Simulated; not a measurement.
The system is GdAlGa, space group P-6m2.

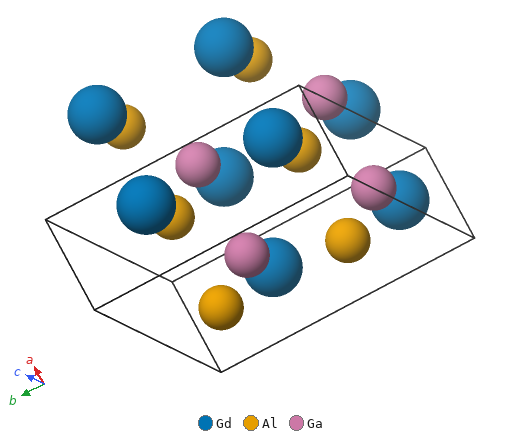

The structure (gadolinium blue, aluminium orange, gallium pink). 2×1×1 cells are drawn. Some periodic images of atoms are drawn too.

It takes space group P-6m2 (No. 187, hexagonal). Conventional cell: a = 4.450 Å, b = 4.450 Å, c = 3.714 Å, α = 90.00°, β = 90.00°, γ = 120.00°. Nearest to Gd lie 6 Ga at 3.17 Å and 6 Al at 3.17 Å. Nearest to Al lie 3 Ga at 2.57 Å and 6 Gd at 3.17 Å. Nearest to Ga lie 3 Al at 2.57 Å and 6 Gd at 3.17 Å. Farther neighbours are not listed.

```
Gd Al Ga
1.0
     4.44993    0.00000    0.00000
    -4.44993    7.70750    0.00000
    -2.22496    3.85375    3.71448
Gd Al Ga
2 2 2
Direct
  0.66667 0.16667 0.00000
  0.66667 0.66667 0.00000
  0.00000 0.75000 0.50000
  0.00000 0.25000 0.50000
  0.33333 0.08333 0.50000
  0.33333 0.58333 0.50000
```

Level of theory: LDA with U = 4.8 eV on Gd f; plane-wave spin-polarised DFT, collinear, default PAW files, self-consistent single point. Settings: cutoff 420 eV, 12×6×12 k-mesh, Fermi-Dirac occupations, smearing width 0.1 eV, search for lower states off, initial order antiferro q=(0,1/2,1/2) +-, supercell matrix ([1, 0, 0], [0, 2, 0], [0, 1, 1]), start orbitals atoms, starting moments 7 -7 0 0 0 0 μB. Functional: LDA with U = 4.8 eV on Gd f. The cell is a computed entry of a database, at its computed volume; whether it is the phase that this substance takes at low temperature was not checked, so the results belong to this structure alone. The program's own search for lower states was off in the run that this rests on. The 4f shell is half filled, so it carries no orbital moment to first order.

Give the site moment at this level of theory.

By Hund's rule a half-filled 4f shell holds seven parallel spins, so Gd carries about 7 μB. Opposed moments of equal size cancel, so the cell has no net moment. Symmetry leaves 3 kinds of site among the 6 atoms, and equivalent atoms carry values of equal size. Of the site moment by atom, the largest in size is 7.14 μB, on Gd1.

Site moment by atom:

| atom | site moment (μB) |
| --- | --- |
| Gd1 | 7.14 |
| Gd2 | -7.14 |
| Al3 | 0.00 |
| Al4 | 0.00 |
| Ga5 | 0.00 |
| Ga6 | 0.00 |

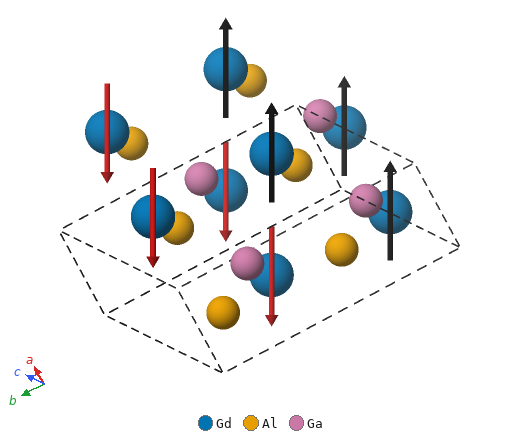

Site moment as arrows, the longest 7.14 μB. Up and down stand for the sign. Arrows give size and sign along the axis of quantisation, drawn up and down the page. The two directions have two colours. 2×1×1 cells are drawn.

Measured cost: 92 s on 2 threads of Arm Neoverse V1, shared host (SCF, LDA+U, spin-polarised, GdAlGa, 6 atoms, k-mesh 12×6×12, cutoff 420 eV).

[Logs and program files are shortened in this print: banners, set-up blocks, solver, clock and traceback lines can be left out without a mark of their own.]

[Logs are printed without paths, hosts, clocks, repeated set-up lines and the standing remarks that a program may print on its own settings, such as how far it seeks lower states.]

[Hosts, paths, dates, database ids (printed as entryN), source tags and the programs' standing remarks are cut or masked in the printed files.]

[Where a cell is said to come from a database of computed structures, the database is the Materials Project.]
